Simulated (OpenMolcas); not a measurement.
## Multiconfigurational calculation, with input and output: Cu³⁺

Cu³⁺, among 3 point charges of −2.5 e at 1.81 Å, trigonal planar (D3h), whose field is part of the energies. Computed at this level: state-averaged SS-CASPT2, IPEA shift 0.25, imaginary shift 0.1 hartree, closed shells 3s 3p correlated, active space 8 electrons in the shell 3d, basis ANO-RCC-VDZP, DKH2 scalar Hamiltonian, spin-orbit coupling by RASSI with atomic mean-field integrals (OpenMolcas).

**Input**
```
&GATEWAY
Coord
1

Cu 0.0 0.0 0.0
Basis=ANO-RCC-VDZP
Group=NoSym
NoMove
AngMom=0.0 0.0 0.0
AMFI
XField
3 Angstrom 0
1.810000 0.000000 0.000000 -2.500000
-0.905000 1.567506 0.000000 -2.500000
-0.905000 -1.567506 0.000000 -2.500000
&SEWARD
&RASSCF
FileOrb=start.orb
Symmetry=1
Spin=3
nActEl=8 0 0
Inactive=9
Ras2=5
CIRoot=10 10 1
SDav=10
CIMx=300
Iter=120 100
PrWF=0.3
OrbListing=Nothing
MaxOrb=0
>>> COPY $Project.JobIph JOB001
&RASSCF
FileOrb=start.orb
Symmetry=1
Spin=1
nActEl=8 0 0
Inactive=9
Ras2=5
CIRoot=15 15 1
SDav=15
CIMx=300
Iter=120 100
PrWF=0.3
OrbListing=Nothing
MaxOrb=0
>>> COPY $Project.JobIph JOB002
&RASSI
NrOfJobIphs=2 10 15
1 2 3 4 5 6 7 8 9 10
1 2 3 4 5 6 7 8 9 10 11 12 13 14 15
IphNames
JOB001
JOB002
EJob
SpinOrbit
DIPRint=1.0
SOCoupling=1000.0
Subsets=2
Property=9
'ANGMOM' 1 'ANGMOM' 2 'ANGMOM' 3 'MLTPL  1' 1 'MLTPL  1' 2 'MLTPL  1' 3
'AMFI' 1 'AMFI' 2 'AMFI' 3
SOProperty=3
'ANGMOM' 1 'ANGMOM' 2 'ANGMOM' 3
>>> COPY JOB001 $Project.JobIph
&CASPT2
Multistate=10 1 2 3 4 5 6 7 8 9 10
NoMult
Frozen=5
IPEA=0.25
Imaginary=0.1
MaxIter=60
WThr=0.0 0.3 0.05
PrWF=0.5
NoMix
>>> COPY JOB002 $Project.JobIph
&CASPT2
Multistate=15 1 2 3 4 5 6 7 8 9 10 11 12 13 14 15
NoMult
Frozen=5
IPEA=0.25
Imaginary=0.1
MaxIter=60
WThr=0.0 0.3 0.05
PrWF=0.5
NoMix
```

The file start.orb holds starting orbitals from an earlier step. A driver script formed the levels outside the program, from RASSI's spin-orbit matrix and the CASPT2 energies (for multi-state variants, the effective Hamiltonian), averaged over the components of each term or state. The log and the time are those of the CASPT2 step.

**Log (extracts)**
```
--- CASPT2 ---
Orbital specifications:
      -----------------------

      Symmetry species                           1
                                                 a
      Frozen orbitals                            5
      Inactive orbitals                          4
      Active orbitals                            5
      Secondary orbitals                        20
      Deleted orbitals                           0
      Number of basis functions                 34
Type of calculation                        SS-CASPT2
      Fock operator                              state-specific
      IPEA shift                                 0.25
      Real shift                                 0.00
      Imaginary shift                            0.10
      The input orbitals will be transformed to quasi-canonical
Reference energy:       -1657.5244468504
      E2 (Non-variational):      -0.4243326066
      Shift correction:          -0.0000862896
      E2 (Variational):          -0.4244188962
      Total energy:           -1657.9488657467
      Residual norm:              0.0000001153
      Reference weight:           0.94778
      Contributions to the CASPT2 correlation energy
      Active & Virtual Only:         -0.2075407871
      One Inactive Excited:          -0.1673646943
      Two Inactive Excited:          -0.0494271252
Reference energy:       -1657.5244388478
      E2 (Non-variational):      -0.4243297938
      Shift correction:          -0.0000863078
      E2 (Variational):          -0.4244161015
      Total energy:           -1657.9488549493
      Residual norm:              0.0000001153
      Reference weight:           0.94778
      Contributions to the CASPT2 correlation energy
      Active & Virtual Only:         -0.2075412075
      One Inactive Excited:          -0.1673613237
      Two Inactive Excited:          -0.0494272626
::    CASPT2 Root  1     Total energy:  -1657.94886575
::    CASPT2 Root  2     Total energy:  -1657.94885495
::    CASPT2 Root  3     Total energy:  -1657.94423392
::    CASPT2 Root  4     Total energy:  -1657.93009016
::    CASPT2 Root  5     Total energy:  -1657.93036585
::    CASPT2 Root  6     Total energy:  -1657.93212078
::    CASPT2 Root  7     Total energy:  -1657.93212117
::    CASPT2 Root  8     Total energy:  -1657.86189615
::    CASPT2 Root  9     Total energy:  -1657.81266450
::    CASPT2 Root 10     Total energy:  -1657.81266425
--- CASPT2 ---
Orbital specifications:
      -----------------------

      Symmetry species                           1
                                                 a
      Frozen orbitals                            5
      Inactive orbitals                          4
      Active orbitals                            5
      Secondary orbitals                        20
      Deleted orbitals                           0
      Number of basis functions                 34
Type of calculation                        SS-CASPT2
      Fock operator                              state-specific
      IPEA shift                                 0.25
      Real shift                                 0.00
      Imaginary shift                            0.10
      The input orbitals will be transformed to quasi-canonical
Reference energy:       -1657.4534006922
      E2 (Non-variational):      -0.4388218014
      Shift correction:          -0.0000904190
      E2 (Variational):          -0.4389122204
      Total energy:           -1657.8923129126
      Residual norm:              0.0000000685
      Reference weight:           0.94563
      Contributions to the CASPT2 correlation energy
      Active & Virtual Only:         -0.2129366231
      One Inactive Excited:          -0.1679767259
      Two Inactive Excited:          -0.0579084524
Reference energy:       -1657.4379348735
      E2 (Non-variational):      -0.4375958456
      Shift correction:          -0.0000897295
      E2 (Variational):          -0.4376855751
      Total energy:           -1657.8756204487
      Residual norm:              0.0000000636
      Reference weight:           0.94578
      Contributions to the CASPT2 correlation energy
      Active & Virtual Only:         -0.2115819880
      One Inactive Excited:          -0.1688573569
      Two Inactive Excited:          -0.0571565007
::    CASPT2 Root  1     Total energy:  -1657.89231291
::    CASPT2 Root  2     Total energy:  -1657.87562045
::    CASPT2 Root  3     Total energy:  -1657.87562025
::    CASPT2 Root  4     Total energy:  -1657.86958394
::    CASPT2 Root  5     Total energy:  -1657.86958372
::    CASPT2 Root  6     Total energy:  -1657.85097862
::    CASPT2 Root  7     Total energy:  -1657.85095364
::    CASPT2 Root  8     Total energy:  -1657.82729488
::    CASPT2 Root  9     Total energy:  -1657.82725649
::    CASPT2 Root 10     Total energy:  -1657.78904213
::    CASPT2 Root 11     Total energy:  -1657.78912712
::    CASPT2 Root 12     Total energy:  -1657.76869821
::    CASPT2 Root 13     Total energy:  -1657.76869833
::    CASPT2 Root 14     Total energy:  -1657.76346579
::    CASPT2 Root 15     Total energy:  -1657.64674119
```

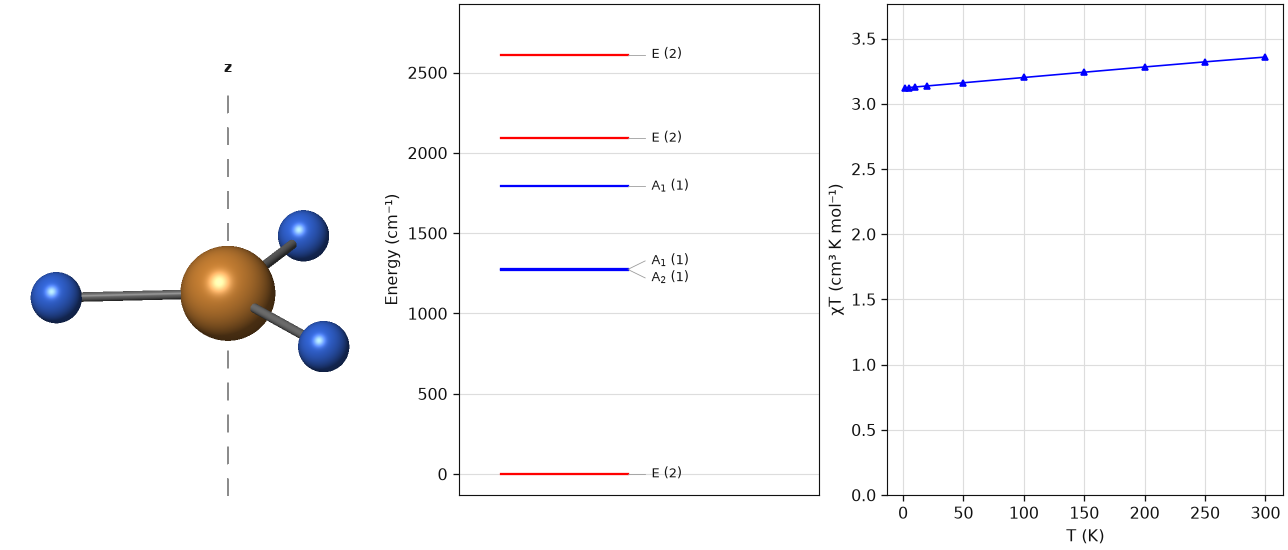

*Cu³⁺ (3d⁸) among 3 point charges of −2.5 e at 1.81 Å, arranged as: trigonal planar (D3h), with its levels and susceptibility. Labels give the representation in O, Td, D4 or D3 as the site allows (double group for half-integer spin) where it could be assigned and, in brackets, the degeneracy; spin-free states, where drawn, share the zero of the spin-orbit levels. Powder susceptibility by Van Vleck's formula.*

The ground level is E, doubly degenerate, 100 % from states of spin multiplicity 3. Its principal g values are 0.00, 0.00 and 9.99, easy-axis. The next level lies at 1,270 cm⁻¹ (A₂). χT is 3.12 cm³ K mol⁻¹ at 2 K and 3.36 at 300 K, an effective moment of 5.18 μB.

**Summary**

| quantity | value |
| --- | --- |
| outcome | converged |
| energy of the lowest spin-free term | −1657.94887 hartree |
| energy of the lowest spin-orbit level | −1657.95562 hartree |
| CASPT2 correlation energy | −0.4244 hartree |
| largest spread among components of a term | 60.5 cm⁻¹ |
| lowest reference weight | 0.942 |
| hardware | 1 CPU thread, shared host |
| wall time | 1.4 s |

**Remarks**

The components of ³E, which symmetry makes degenerate, are split by 61 cm⁻¹ in CASPT2. This is an artefact; the levels of such states rest on averages and are uncertain by about as much. Caveats: point charges lack covalency, field too small at true ligand charges.
